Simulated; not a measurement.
## Geometry relaxation, with input and output: SiH$_{3}$Cl

The run: geometry relaxation of SiH$_{3}$Cl. Method and program: RKS PBE0-D4/def2-TZVP.

Figures and captions count atoms from 1; the log counts them from 0 in places.

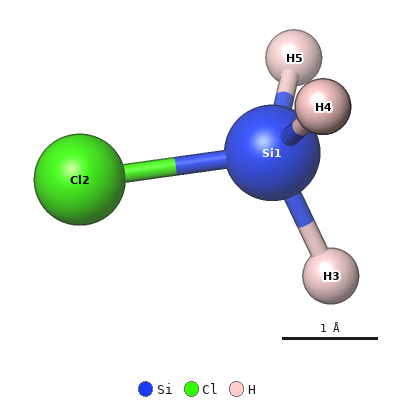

**Figure 1.** The input geometry (ball-and-stick view, seen at a tilt; atoms are numbered from 1 in the order of the input).

**The input**
```yaml
crystal:
  periodic: [false, false, false]
  atoms:
    - {symbol: Si, position_ang: [0.155710, 0.062071, 1.002302]}
    - {symbol: Cl, position_ang: [0.474716, 0.195255, 3.028829]}
    - {symbol: H, position_ang: [-1.098664, 0.779238, 0.681060]}
    - {symbol: H, position_ang: [0.044469, -1.369351, 0.642260]}
    - {symbol: H, position_ang: [1.304954, 0.686050, 0.308843]}
basis:
  gaussian: {orbitals: def2-TZVP}
hamiltonian: {xc: pbe0, dispersion: d4}
relax: {f_tol: 0.005, max_steps: 200}
```

Launch command:
```bash
dft run in.yaml --threads 4 --pin off --events-out ev --progress --plain --max-ram 9574MiB
```

**Log**
```
Functional definition: PBE0
  name "PBE0"
  cite "Adamo & Barone, J. Chem. Phys. 110, 6158 (1999) doi:10.1063/1.478522"
  cite "Perdew, Burke & Ernzerhof, Phys. Rev. Lett. 77, 3865 (1996) doi:10.1103/PhysRevLett.77.3865"
  parent pbe
  parameter a = 0.25
  parameter kappa = 0.804
  parameter beta = 0.06672455060314922
  exchange = (1 - a)*pbe_x(kappa = kappa, mu = beta*pi^2/3) + a*exact_x
  correlation = pbe_c(beta = beta)
668 factors; their error is unknown
mean field evaluation 1: about -20442.9754 eV, gradient 1.0e1 eV
mean field evaluation 2: about -20443.1898 eV, gradient 6.3e0 eV
mean field evaluation 4: about -20443.2635 eV, gradient 1.5e-1 eV
mean field evaluation 8: about -20443.3340 eV, gradient 2.1e-2 eV
mean field -20443.33402477 eV, -751.2786684209 hartree, gradient 1.6e-5 eV, S^2 0.000000; 0 other end points of the search recorded, 0 dependent functions left out
the calculation of the forces begins
reference -20443.33405120 eV, -751.2786693919 hartree; 17, 17 occupied and 75, 75 virtual orbitals, 668 factors
relax step   1: F+E_penalty+E_count = -20443.39634168 eV  Δ(F+E_penalty+E_count) = +0.000e0 eV  max|allowed force component| = 7.884e-2 eV/Å  Δτ_max = 0.0000 Å  (21 SCF iters, accepted)
these checks for a lower state are left out or cut short: starts, cluster_reference, orbital_swaps, neighbouring_geometries, increment
668 factors; their error is unknown
mean field evaluation 16: about -20443.3341 eV, gradient 1.9e-1 eV
mean field -20443.33417850 eV, -751.2786740704 hartree, gradient 6.7e-6 eV, S^2 0.000000; 0 other end points of the search recorded, 0 dependent functions left out
the calculation of the forces begins
reference -20443.33420491 eV, -751.2786750408 hartree; 17, 17 occupied and 75, 75 virtual orbitals, 668 factors
relax step   2: F+E_penalty+E_count = -20443.39648703 eV  Δ(F+E_penalty+E_count) = -1.453e-4 eV  max|allowed force component| = 1.836e-2 eV/Å  Δτ_max = 0.0047 Å  (21 SCF iters, accepted)
these checks for a lower state are left out or cut short: starts, cluster_reference, orbital_swaps, neighbouring_geometries, increment
668 factors; their error is unknown
mean field -20443.33419761 eV, -751.2786747725 hartree, gradient 4.4e-5 eV, S^2 0.000000; 0 other end points of the search recorded, 0 dependent functions left out
the calculation of the forces begins
reference -20443.33422402 eV, -751.2786757430 hartree; 17, 17 occupied and 75, 75 virtual orbitals, 668 factors
relax step   3: F+E_penalty+E_count = -20443.39651413 eV  Δ(F+E_penalty+E_count) = -2.710e-5 eV  max|allowed force component| = 2.262e-3 eV/Å  Δτ_max = 0.0015 Å  (18 SCF iters, accepted)
668 factors; their error is unknown
mean field evaluation 32: about -20443.2635 eV, gradient 2.8e-2 eV
```

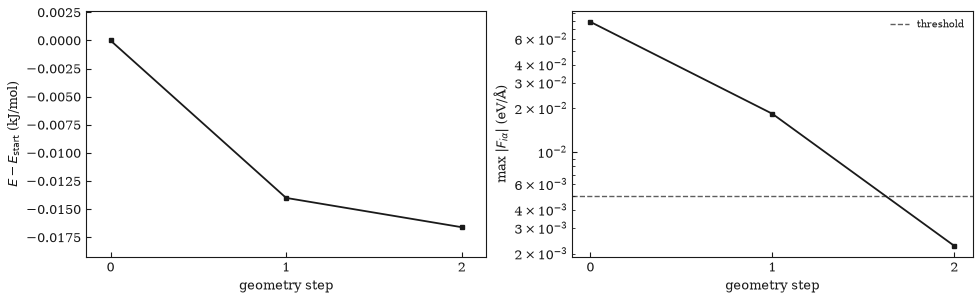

**Figure 2.** Progress of the relaxation, step by step (the first geometry is step 0 here and step 1 in the log). The atoms keep their places after the best rigid fit (all moves are under 0.005 Å). Over 2 geometry steps the energy falls by 0.02 kJ/mol. The largest force component goes from 0.079 to 0.0023 eV/Å.

```
mean field -20443.33419761 eV, -751.2786747725 hartree, gradient 4.4e-5 eV, S^2 0.000000; 1 other end points of the search recorded, 0 dependent functions left out
the calculation of the forces begins
reference -20443.33422402 eV, -751.2786757430 hartree; 17, 17 occupied and 75, 75 virtual orbitals, 668 factors
Total energy: -20443.39654054 eV, -751.2809658330 hartree
Atom 0 at     0.156313     0.062336     1.006083 Å, force    -0.000015    -0.000005    -0.000094 eV/Å
Atom 1 at     0.474969     0.195340     3.030468 Å, force    -0.000356    -0.000148    -0.002262 eV/Å
Atom 2 at    -1.097925     0.778466     0.679126 Å, force     0.001463    -0.000799     0.000631 eV/Å
Atom 3 at     0.044218    -1.368245     0.640391 Å, force     0.000168     0.001645     0.000672 eV/Å
Atom 4 at     1.303610     0.685365     0.307226 Å, force    -0.001260    -0.000693     0.001052 eV/Å
Dipole moment:    -0.040692    -0.016983    -0.258501 e Å
```

**Trajectory as extended XYZ (Å, eV, eV/Å), 3 frames, from step=1 to step=3**
```
5
Properties=species:S:1:pos:R:3:forces:R:3 step=1 energy=-20443.39634
Si    0.1557    0.0621    1.0023    0.0126   0.0055   0.0788
Cl    0.4747    0.1953    3.0288   -0.0044  -0.0019  -0.0276
H    -1.0987    0.7792    0.6811   -0.0047   0.0001  -0.0169
H     0.0445   -1.3694    0.6423   -0.0028  -0.0036  -0.0169
H     1.3050    0.6861    0.3088   -0.0007  -0.0001  -0.0175
5
Properties=species:S:1:pos:R:3:forces:R:3 step=2 energy=-20443.39649
Si    0.1565    0.0624    1.0069    0.0006   0.0002   0.0036
Cl    0.4752    0.1954    3.0320   -0.0029  -0.0012  -0.0184
H    -1.0973    0.7779    0.6783   -0.0043   0.0035   0.0055
H     0.0441   -1.3674    0.6396    0.0006  -0.0057   0.0053
H     1.3027    0.6849    0.3066    0.0060   0.0031   0.0040
5
Properties=species:S:1:pos:R:3:forces:R:3 step=3 energy=-20443.39651
Si    0.1563    0.0623    1.0061    0.0000   0.0000  -0.0001
Cl    0.4750    0.1953    3.0305   -0.0004  -0.0001  -0.0023
H    -1.0979    0.7785    0.6791    0.0015  -0.0008   0.0006
H     0.0442   -1.3682    0.6404    0.0002   0.0016   0.0007
H     1.3036    0.6854    0.3072   -0.0013  -0.0007   0.0011
```

**Key numbers**

| quantity | value |
| --- | --- |
| outcome | converged |
| total energy | −20443.3965 eV |
| mean-field energy | −20443.3342 eV |
| dispersion energy | −0.0623 eV |
| SCF solution under orbital rotations | stable |
| largest force (length of the vector) at the end | 0.002 eV/Å |
| dipole moment | 1.26 D |
| hardware | 4 threads of Intel Xeon, 31 GiB of memory available, shared host |
| wall time | 2 s (CPU time 6.1 s) |
| peak memory | 0.49 GiB |
